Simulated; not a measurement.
# BO (doublet): PBE, BLYP, r2SCAN, B97M-V, PBE0, B3LYP, wB97M-V, B2PLYP over vertical spin and charge gaps, def2-QZVPP

Aim: run BO (doublet) with these functionals over vertical spin and charge gaps, and hold them against the top wave-function level at the same points.

Computed with an electronic-structure code, Gaussian basis. Level: def2-QZVPP, all electrons in the functionals, frozen cores in the correlation of double hybrids and RPA.

Plan: PBE, BLYP, r2SCAN, B97M-V, PBE0, B3LYP, wB97M-V, B2PLYP, at charge 0, doublet; charge 0, quartet; charge 1, singlet; charge 1, triplet.

2 further runs of the same task are left out: 2 set aside as unsound or not needed.

## (1) The system

The geometry is a PBE0/def2-TZVP stationary point (not a proven minimum).

2 atoms, charge 0, spin multiplicity 2.

Atoms are counted from 1 here; the program's logs count them from 0.

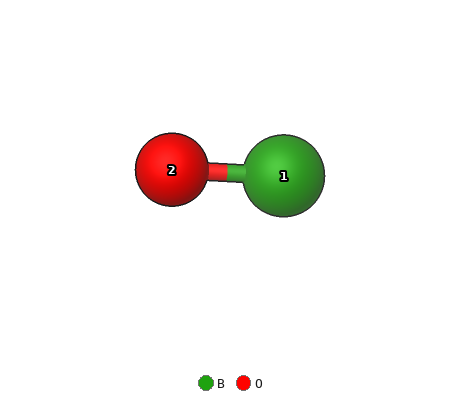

The structure; boron green, oxygen red; atoms are numbered from 1 in the order of the file.

No dispersion term is added; B97M-V, wB97M-V hold VV10 nonlocal correlation. B3LYP takes the VWN-RPA correlation.

The geometry shown and the zero of energy belong to the point charge 0, doublet. The yardstick, UCCSD(T), and other wave-function levels (R restricted, U unrestricted, valence and pair active spaces) come from earlier runs.

## (2) PBE, charge 0, doublet

The input, in.yaml:

```yaml
crystal:
  periodic: [false, false, false]
  atoms:
    - {symbol: B, position_ang: [0.000000, 0.000000, 0.000000]}
    - {symbol: O, position_ang: [0.000000, 0.000000, 1.200581]}
basis:
  gaussian: {orbitals: "def2-QZVPP.json"}
magnetization: {spin_polarized: true, initial_magnetization: 1}
hamiltonian: {xc: {name: PBE}}
output: {orbitals: {seedname: orbitals}}
```

The run is started by

```
$ dft run in.yaml --threads 1 --pin off --events-out ev --progress --plain --max-ram 2393MiB
```

The log of the run:

```text
Functional definition: PBE
  name "PBE"
  cite "Perdew, Burke & Ernzerhof, Phys. Rev. Lett. 77, 3865 (1996) doi:10.1103/PhysRevLett.77.3865"
  parent pbe
  parameter kappa = 0.804
  parameter beta = 0.06672455060314922
  exchange = pbe_x(kappa = kappa, mu = beta*pi^2/3)
  correlation = pbe_c(beta = beta)
371 factors; their error is unknown
mean field evaluation 1: about -2712.4105 eV, gradient 4.7e1 eV
mean field evaluation 2: about -2611.5761 eV, gradient 1.4e2 eV
mean field evaluation 4: about -2719.8470 eV, gradient 5.3e0 eV
mean field evaluation 8: about -2719.9578 eV, gradient 2.2e-2 eV
mean field -2719.95779282 eV, -99.9566052324 hartree, gradient 2.8e-5 eV, S^2 0.759468; 0 other end points of the search recorded, 0 dependent functions left out
reference -2719.95782739 eV, -99.9566065031 hartree; 7, 6 occupied and 107, 108 virtual orbitals, 371 factors
Total energy: -2719.95782739 eV, -99.9566065031 hartree
```

Wall time 1.1 s (1 thread of Arm Neoverse V2, shared host).

From the report: ⟨S²⟩ of the determinant 0.759 (pure doublet: 0.75).

## (3) PBE, charge 0, quartet

in.yaml, as its differences from that of step 2:

```diff
@@ -7,3 +7,3 @@
   gaussian: {orbitals: "def2-QZVPP.json"}
-magnetization: {spin_polarized: true, initial_magnetization: 1}
+magnetization: {spin_polarized: true, initial_magnetization: 3}
 hamiltonian: {xc: {name: PBE}}
```

The command is unchanged.

The log of the run, shortened:

```text
Functional definition: PBE
  name "PBE"
  cite "Perdew, Burke & Ernzerhof, Phys. Rev. Lett. 77, 3865 (1996) doi:10.1103/PhysRevLett.77.3865"
  parent pbe
[...]
371 factors; their error is unknown
[...]
mean field -2712.95358707 eV, -99.6992054190 hartree, gradient 1.9e-5 eV, S^2 3.753301; 9 other end points of the search recorded, 0 dependent functions left out
reference -2712.95362555 eV, -99.6992068331 hartree; 8, 5 occupied and 106, 109 virtual orbitals, 371 factors
Total energy: -2712.95362555 eV, -99.6992068331 hartree
```

It took 6 s on 1 thread of Arm Neoverse V2, shared host.

From the report: ⟨S²⟩ of the determinant 3.753 (pure quartet: 3.75).

From charge 0, doublet: +7.004 eV.

## (4) PBE, charge 1, singlet

in.yaml, as its differences from that of step 3:

```diff
@@ -7,3 +7,4 @@
   gaussian: {orbitals: "def2-QZVPP.json"}
-magnetization: {spin_polarized: true, initial_magnetization: 3}
+total_charge: 1
+magnetization: {spin_polarized: true, initial_magnetization: 0}
 hamiltonian: {xc: {name: PBE}}
```

The command is unchanged.

The log of the run, shortened:

```text
Functional definition: PBE
  name "PBE"
  cite "Perdew, Burke & Ernzerhof, Phys. Rev. Lett. 77, 3865 (1996) doi:10.1103/PhysRevLett.77.3865"
  parent pbe
[...]
371 factors; their error is unknown
[...]
mean field -2706.98480778 eV, -99.4798568259 hartree, gradient 2.3e-6 eV, S^2 0.004405; 13 other end points of the search recorded, 0 dependent functions left out
reference -2706.98483105 eV, -99.4798576808 hartree; 6, 6 occupied and 108, 108 virtual orbitals, 371 factors
Total energy: -2706.98483105 eV, -99.4798576808 hartree
```

Run time: 8.5 s. Hardware: 1 thread of Arm Neoverse V2, shared host.

From the report: ⟨S²⟩ of the determinant 0.004 (pure singlet: 0.00).

From charge 0, doublet: +12.973 eV.

## (5) PBE, charge 1, triplet

in.yaml, as its differences from that of step 4:

```diff
@@ -8,3 +8,3 @@
 total_charge: 1
-magnetization: {spin_polarized: true, initial_magnetization: 0}
+magnetization: {spin_polarized: true, initial_magnetization: 2}
 hamiltonian: {xc: {name: PBE}}
```

Launched as before.

The log of the run, shortened:

```text
Functional definition: PBE
  name "PBE"
  cite "Perdew, Burke & Ernzerhof, Phys. Rev. Lett. 77, 3865 (1996) doi:10.1103/PhysRevLett.77.3865"
  parent pbe
[...]
371 factors; their error is unknown
[...]
mean field -2705.90544404 eV, -99.4401909398 hartree, gradient 1.6e-5 eV, S^2 2.002311; 2 other end points of the search recorded, 0 dependent functions left out
reference -2705.90547562 eV, -99.4401921006 hartree; 7, 5 occupied and 107, 109 virtual orbitals, 371 factors
Total energy: -2705.90547562 eV, -99.4401921006 hartree
```

Wall time 1.6 s (1 thread of Arm Neoverse V2, shared host).

From the report: ⟨S²⟩ of the determinant 2.002 (pure triplet: 2.00).

From charge 0, doublet: +14.052 eV.

## (6) BLYP, charge 0, doublet

The input, in.yaml:

```yaml
crystal:
  periodic: [false, false, false]
  atoms:
    - {symbol: B, position_ang: [0.000000, 0.000000, 0.000000]}
    - {symbol: O, position_ang: [0.000000, 0.000000, 1.200581]}
basis:
  gaussian: {orbitals: "def2-QZVPP.json"}
magnetization: {spin_polarized: true, initial_magnetization: 1}
hamiltonian: {xc: {name: BLYP}}
```

Launched as before.

The log of the run, shortened:

```text
Functional definition: BLYP
  name "BLYP"
  cite "Becke, Phys. Rev. A 38, 3098 (1988) doi:10.1103/PhysRevA.38.3098"
  cite "Lee, Yang & Parr, Phys. Rev. B 37, 785 (1988) doi:10.1103/PhysRevB.37.785"
[...]
371 factors; their error is unknown
[...]
mean field -2722.87303480 eV, -100.0637383993 hartree, gradient 1.8e-5 eV, S^2 0.755641; 0 other end points of the search recorded, 0 dependent functions left out
reference -2722.87327748 eV, -100.0637473177 hartree; 7, 6 occupied and 107, 108 virtual orbitals, 371 factors
Total energy: -2722.87327748 eV, -100.0637473177 hartree
```

Run time: 1.4 s. Hardware: 1 thread of Arm Neoverse V2, shared host.

From the report: ⟨S²⟩ of the determinant 0.756 (pure doublet: 0.75).

## (7) BLYP, charge 0, quartet

in.yaml, as its differences from that of step 6:

```diff
@@ -7,3 +7,3 @@
   gaussian: {orbitals: "def2-QZVPP.json"}
-magnetization: {spin_polarized: true, initial_magnetization: 1}
+magnetization: {spin_polarized: true, initial_magnetization: 3}
 hamiltonian: {xc: {name: BLYP}}
```

The command is unchanged.

The log of the run, shortened:

```text
Functional definition: BLYP
  name "BLYP"
  cite "Becke, Phys. Rev. A 38, 3098 (1988) doi:10.1103/PhysRevA.38.3098"
  cite "Lee, Yang & Parr, Phys. Rev. B 37, 785 (1988) doi:10.1103/PhysRevB.37.785"
[...]
371 factors; their error is unknown
[...]
mean field -2715.74566254 eV, -99.8018122999 hartree, gradient 8.8e-6 eV, S^2 3.752279; 9 other end points of the search recorded, 0 dependent functions left out
reference -2715.74589982 eV, -99.8018210197 hartree; 8, 5 occupied and 106, 109 virtual orbitals, 371 factors
Total energy: -2715.74589982 eV, -99.8018210197 hartree
```

Run time: 5.5 s. Hardware: 1 thread of Arm Neoverse V2, shared host.

From the report: ⟨S²⟩ of the determinant 3.752 (pure quartet: 3.75).

From charge 0, doublet: +7.127 eV.

## (8) BLYP, charge 1, singlet

in.yaml, as its differences from that of step 7:

```diff
@@ -7,3 +7,4 @@
   gaussian: {orbitals: "def2-QZVPP.json"}
-magnetization: {spin_polarized: true, initial_magnetization: 3}
+total_charge: 1
+magnetization: {spin_polarized: true, initial_magnetization: 0}
 hamiltonian: {xc: {name: BLYP}}
```

The command is unchanged.

The log of the run, shortened:

```text
Functional definition: BLYP
  name "BLYP"
  cite "Becke, Phys. Rev. A 38, 3098 (1988) doi:10.1103/PhysRevA.38.3098"
  cite "Lee, Yang & Parr, Phys. Rev. B 37, 785 (1988) doi:10.1103/PhysRevB.37.785"
[...]
371 factors; their error is unknown
[...]
mean field -2710.00803799 eV, -99.5909584866 hartree, gradient 6.7e-6 eV, S^2 0.037625; 15 other end points of the search recorded, 0 dependent functions left out
reference -2710.00823250 eV, -99.5909656348 hartree; 6, 6 occupied and 108, 108 virtual orbitals, 371 factors
Total energy: -2710.00823250 eV, -99.5909656348 hartree
```

Run time: 9.5 s. Hardware: 1 thread of Arm Neoverse V2, shared host.

From the report: ⟨S²⟩ of the determinant 0.038 (pure singlet: 0.00).

From charge 0, doublet: +12.865 eV.

## (9) BLYP, charge 1, triplet

in.yaml, as its differences from that of step 8:

```diff
@@ -8,3 +8,3 @@
 total_charge: 1
-magnetization: {spin_polarized: true, initial_magnetization: 0}
+magnetization: {spin_polarized: true, initial_magnetization: 2}
 hamiltonian: {xc: {name: BLYP}}
```

Same command.

The log of the run, shortened:

```text
Functional definition: BLYP
  name "BLYP"
  cite "Becke, Phys. Rev. A 38, 3098 (1988) doi:10.1103/PhysRevA.38.3098"
  cite "Lee, Yang & Parr, Phys. Rev. B 37, 785 (1988) doi:10.1103/PhysRevB.37.785"
[...]
371 factors; their error is unknown
[...]
mean field -2708.92171403 eV, -99.5510368174 hartree, gradient 5.9e-5 eV, S^2 2.001588; 2 other end points of the search recorded, 0 dependent functions left out
reference -2708.92193499 eV, -99.5510449377 hartree; 7, 5 occupied and 107, 109 virtual orbitals, 371 factors
Total energy: -2708.92193499 eV, -99.5510449377 hartree
```

Run time: 1.7 s. Hardware: 1 thread of Arm Neoverse V2, shared host.

From the report: ⟨S²⟩ of the determinant 2.002 (pure triplet: 2.00).

From charge 0, doublet: +13.951 eV.

## (10) r2SCAN, charge 0, doublet

The input, in.yaml:

```yaml
crystal:
  periodic: [false, false, false]
  atoms:
    - {symbol: B, position_ang: [0.000000, 0.000000, 0.000000]}
    - {symbol: O, position_ang: [0.000000, 0.000000, 1.200581]}
basis:
  gaussian: {orbitals: "def2-QZVPP.json"}
magnetization: {spin_polarized: true, initial_magnetization: 1}
hamiltonian: {xc: {name: r2SCAN}}
```

Launched as before.

The log of the run, shortened:

```text
Functional definition: r2SCAN
  name "r2SCAN"
  cite "Furness, Kaplan, Ning, Perdew & Sun, J. Phys. Chem. Lett. 11, 8208 (2020) doi:10.1021/acs.jpclett.0c02405"
  cite "Furness, Kaplan, Ning, Perdew & Sun, J. Phys. Chem. Lett. 11, 9248 (2020) doi:10.1021/acs.jpclett.0c03077"
  parent r2scan
[...]
371 factors; their error is unknown
[...]
mean field -2721.73014679 eV, -100.0217380398 hartree, gradient 8.2e-5 eV, S^2 0.766369; 0 other end points of the search recorded, 0 dependent functions left out
reference -2721.73015903 eV, -100.0217384895 hartree; 7, 6 occupied and 107, 108 virtual orbitals, 371 factors
Total energy: -2721.73015903 eV, -100.0217384895 hartree
```

Run time: 2.1 s. Hardware: 1 thread of Arm Neoverse V2, shared host.

From the report: ⟨S²⟩ of the determinant 0.766 (pure doublet: 0.75).

## (11) r2SCAN, charge 0, quartet

in.yaml, as its differences from that of step 10:

```diff
@@ -7,3 +7,3 @@
   gaussian: {orbitals: "def2-QZVPP.json"}
-magnetization: {spin_polarized: true, initial_magnetization: 1}
+magnetization: {spin_polarized: true, initial_magnetization: 3}
 hamiltonian: {xc: {name: r2SCAN}}
```

Launched as before.

The log of the run, shortened:

```text
Functional definition: r2SCAN
  name "r2SCAN"
  cite "Furness, Kaplan, Ning, Perdew & Sun, J. Phys. Chem. Lett. 11, 8208 (2020) doi:10.1021/acs.jpclett.0c02405"
  cite "Furness, Kaplan, Ning, Perdew & Sun, J. Phys. Chem. Lett. 11, 9248 (2020) doi:10.1021/acs.jpclett.0c03077"
  parent r2scan
[...]
371 factors; their error is unknown
[...]
mean field -2715.05476345 eV, -99.7764222267 hartree, gradient 5.6e-5 eV, S^2 3.755155; 4 other end points of the search recorded, 0 dependent functions left out
reference -2715.05477954 eV, -99.7764228180 hartree; 8, 5 occupied and 106, 109 virtual orbitals, 371 factors
Total energy: -2715.05477954 eV, -99.7764228180 hartree
```

Run time: 5.5 s. Hardware: 1 thread of Arm Neoverse V2, shared host.

From the report: ⟨S²⟩ of the determinant 3.755 (pure quartet: 3.75).

From charge 0, doublet: +6.675 eV.

## (12) r2SCAN, charge 1, singlet

in.yaml, as its differences from that of step 11:

```diff
@@ -7,3 +7,4 @@
   gaussian: {orbitals: "def2-QZVPP.json"}
-magnetization: {spin_polarized: true, initial_magnetization: 3}
+total_charge: 1
+magnetization: {spin_polarized: true, initial_magnetization: 0}
 hamiltonian: {xc: {name: r2SCAN}}
```

Launched as before.

The log of the run, shortened:

```text
Functional definition: r2SCAN
  name "r2SCAN"
  cite "Furness, Kaplan, Ning, Perdew & Sun, J. Phys. Chem. Lett. 11, 8208 (2020) doi:10.1021/acs.jpclett.0c02405"
  cite "Furness, Kaplan, Ning, Perdew & Sun, J. Phys. Chem. Lett. 11, 9248 (2020) doi:10.1021/acs.jpclett.0c03077"
  parent r2scan
[...]
371 factors; their error is unknown
[...]
mean field -2708.45888076 eV, -99.5340280086 hartree, gradient 1.7e-5 eV, S^2 0.142521; 6 other end points of the search recorded, 0 dependent functions left out
reference -2708.45888856 eV, -99.5340282952 hartree; 6, 6 occupied and 108, 108 virtual orbitals, 371 factors
Total energy: -2708.45888856 eV, -99.5340282952 hartree
```

Wall time 9 s (1 thread of Arm Neoverse V2, shared host).

From the report: ⟨S²⟩ of the determinant 0.143 (pure singlet: 0.00).

From charge 0, doublet: +13.271 eV.

## (13) r2SCAN, charge 1, triplet

in.yaml, as its differences from that of step 12:

```diff
@@ -8,3 +8,3 @@
 total_charge: 1
-magnetization: {spin_polarized: true, initial_magnetization: 0}
+magnetization: {spin_polarized: true, initial_magnetization: 2}
 hamiltonian: {xc: {name: r2SCAN}}
```

Same command.

The log of the run, shortened:

```text
Functional definition: r2SCAN
  name "r2SCAN"
  cite "Furness, Kaplan, Ning, Perdew & Sun, J. Phys. Chem. Lett. 11, 8208 (2020) doi:10.1021/acs.jpclett.0c02405"
  cite "Furness, Kaplan, Ning, Perdew & Sun, J. Phys. Chem. Lett. 11, 9248 (2020) doi:10.1021/acs.jpclett.0c03077"
  parent r2scan
[...]
371 factors; their error is unknown
[...]
mean field -2707.93084535 eV, -99.5146230652 hartree, gradient 7.0e-5 eV, S^2 2.004100; 0 other end points of the search recorded, 0 dependent functions left out
reference -2707.93085478 eV, -99.5146234117 hartree; 7, 5 occupied and 107, 109 virtual orbitals, 371 factors
Total energy: -2707.93085478 eV, -99.5146234117 hartree
```

It took 2.3 s on 1 thread of Arm Neoverse V2, shared host.

From the report: ⟨S²⟩ of the determinant 2.004 (pure triplet: 2.00).

From charge 0, doublet: +13.799 eV.

[end of part 1 of 3]
